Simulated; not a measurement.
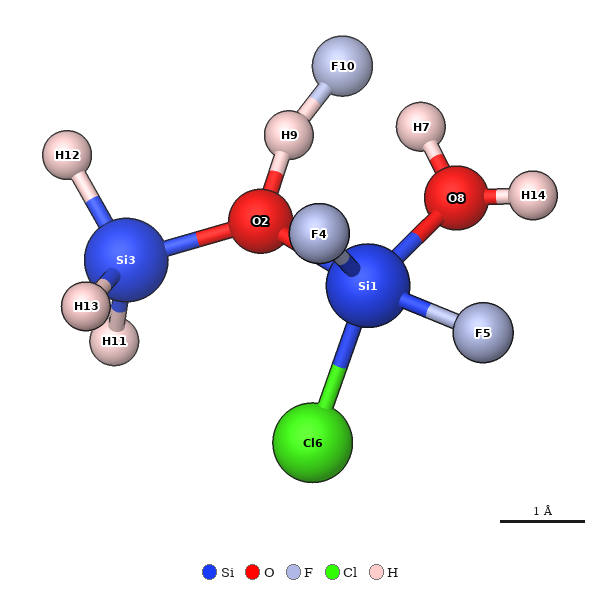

Fig. 1: The structure (ball-and-stick view, seen at a tilt; atoms are numbered from 1 in the order of the input). Bond lengths as drawn: Cl–Si 2.07 Å, F–H 1.13 Å, F–Si 1.59 to 1.63 Å, H–O 0.96 to 1.21 Å, H–Si 1.48 Å and O–Si 1.68 to 1.80 Å.

Run report: Si₂H₆ClO₂F₃, single-point calculation

- system: Si₂H₆ClO₂F₃
- method: RKS PBE0-D4/def2-TZVPP

The geometry is a transition state. The reaction was set up to form Si1–O8, H7–F10 and O2–H9 and to break Si1–O2, H7–O8 and H9–F10 (atoms counted from 1 in the order of the input); sticks are drawn by distance alone. The geometry comes from this level: PBE0-D4/def2-TZVP.

## The input
```yaml
crystal:
  periodic: [false, false, false]
  atoms:
    - {symbol: Si, position_ang: [-0.252571, 0.581428, 1.117735]}
    - {symbol: O, position_ang: [-0.017794, -0.134536, -0.512208]}
    - {symbol: Si, position_ang: [-1.105964, -0.186191, -1.795594]}
    - {symbol: F, position_ang: [-0.052648, 2.055786, 0.554943]}
    - {symbol: F, position_ang: [-0.231531, 0.998595, 2.693378]}
    - {symbol: Cl, position_ang: [-2.182970, -0.149311, 1.202331]}
    - {symbol: H, position_ang: [1.858385, -0.657421, 0.671554]}
    - {symbol: O, position_ang: [1.227043, -0.318178, 1.488550]}
    - {symbol: H, position_ang: [1.100859, -0.546225, -0.715780]}
    - {symbol: F, position_ang: [2.155485, -0.913646, -0.545386]}
    - {symbol: H, position_ang: [-1.948860, -1.397520, -1.706478]}
    - {symbol: H, position_ang: [-0.244762, -0.256078, -3.000132]}
    - {symbol: H, position_ang: [-1.921704, 1.045466, -1.798046]}
    - {symbol: H, position_ang: [1.617031, -0.122169, 2.345432]}
basis:
  gaussian: {orbitals: def2-TZVPP}
hamiltonian: {xc: pbe0, dispersion: d4}
output: {orbitals: {seedname: orbitals}}
```

Run on 4 CPU threads and a GPU, shared host.

Launched with:
```bash
dft run in.yaml --threads 4 --pin off --events-out ev --progress --plain --max-ram 66560MiB --backend cuda --devices 0, --max-vram 37GiB
```

## Log
```
Functional definition: PBE0
  name "PBE0"
  cite "Adamo & Barone, J. Chem. Phys. 110, 6158 (1999) doi:10.1063/1.478522"
  cite "Perdew, Burke & Ernzerhof, Phys. Rev. Lett. 77, 3865 (1996) doi:10.1103/PhysRevLett.77.3865"
  parent pbe
  parameter a = 0.25
  parameter kappa = 0.804
  parameter beta = 0.06672455060314922
  exchange = (1 - a)*pbe_x(kappa = kappa, mu = beta*pi^2/3) + a*exact_x
  correlation = pbe_c(beta = beta)
2031 factors; their error is unknown
mean field evaluation 1: about -40603.1578 eV, gradient 7.8e1 eV
mean field evaluation 2: about -40595.0966 eV, gradient 1.1e2 eV
mean field evaluation 4: about -40611.5336 eV, gradient 4.5e0 eV
mean field evaluation 8: about -40611.5618 eV, gradient 9.7e-2 eV
mean field evaluation 16: about -40611.6653 eV, gradient 1.7e-4 eV
mean field -40611.66529056 eV, -1492.4511718527 hartree, gradient 4.1e-5 eV, S^2 0.000000; 0 other end points of the search recorded, 0 dependent functions left out
reference -40611.66532406 eV, -1492.4511730839 hartree; 47, 47 occupied and 318, 318 virtual orbitals, 2031 factors
Total energy: -40612.01381212 eV, -1492.4639797837 hartree
```

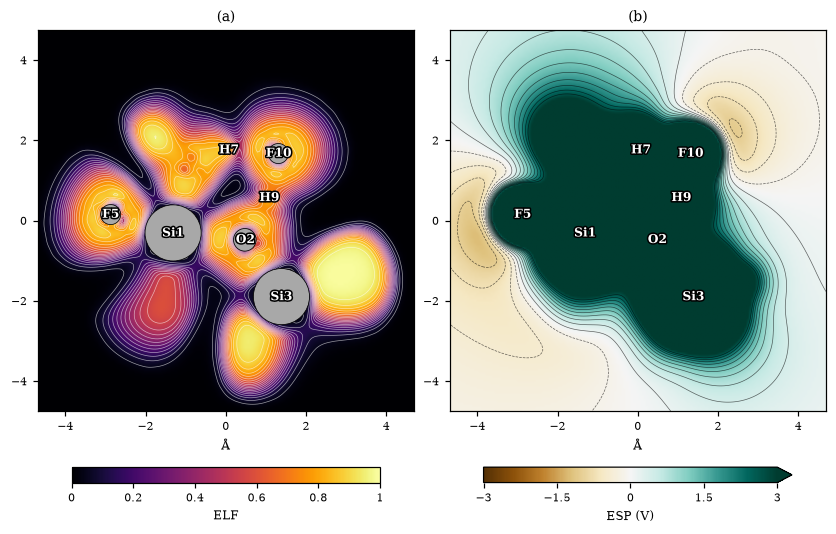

Fig. 2: (a) ELF; (b) electrostatic potential on the plane of atoms Si1, O2 and Si3. Grey discs, where drawn, cover atomic cores. Si–O (1.68 Å): the ELF peaks at about 0.90 between the atoms (a polar covalent bond). F–H (1.13 Å): the ELF peaks at about 0.85 between the atoms.

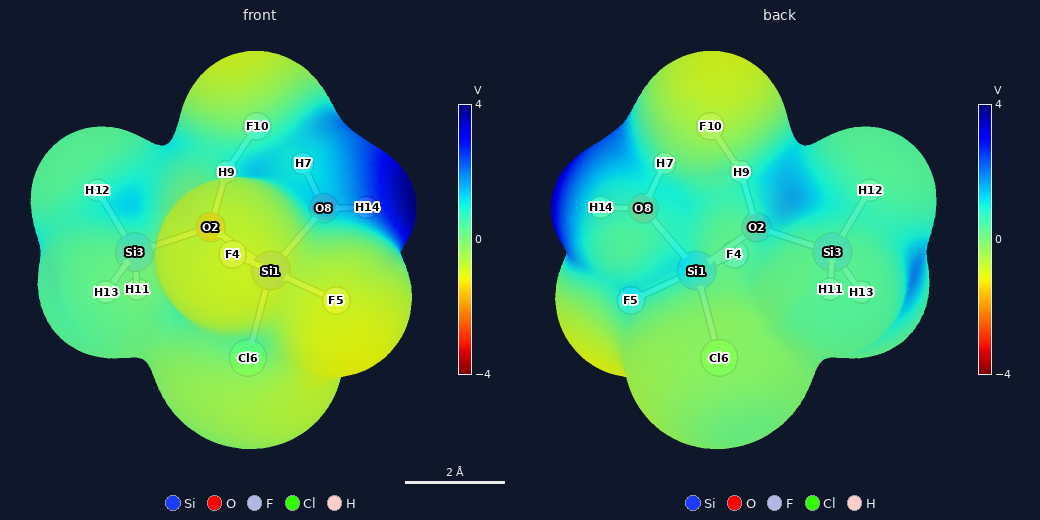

Fig. 3: The molecular electrostatic potential painted on the density surface at 0.002 e/bohr³, seen at a tilt and from behind; red is negative and blue positive.

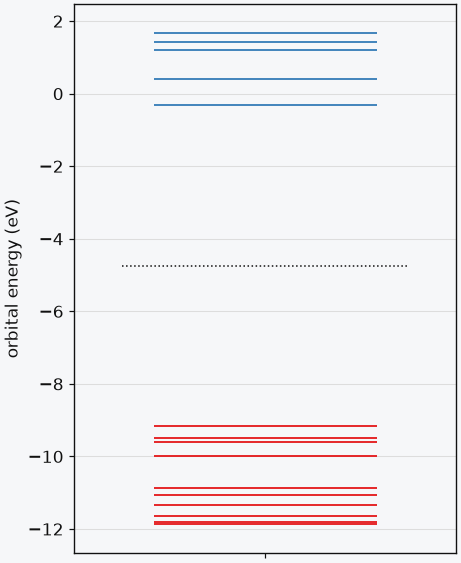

Fig. 4: Orbital energies near the frontier; the dotted line parts filled from empty levels, and levels within 0.02 eV of each other stand side by side. Highest filled −9.17 eV, lowest empty −0.31 eV, 8.86 eV apart.

## Results in brief

```csv
quantity,value
outcome,converged
total energy,−40612.0138 eV
mean-field energy,−40611.6653 eV
dispersion energy,−0.3485 eV
SCF solution under orbital rotations,stable
HOMO,−9.17 eV
LUMO,−0.31 eV
wall time,2.7 s (CPU time 3.8 s)
peak memory,0.87 GiB
```

Hardware: one NVIDIA H100 GPU, with 4 threads of AMD EPYC 7R13. The machine and GPU were shared with other jobs. The program was a development build.
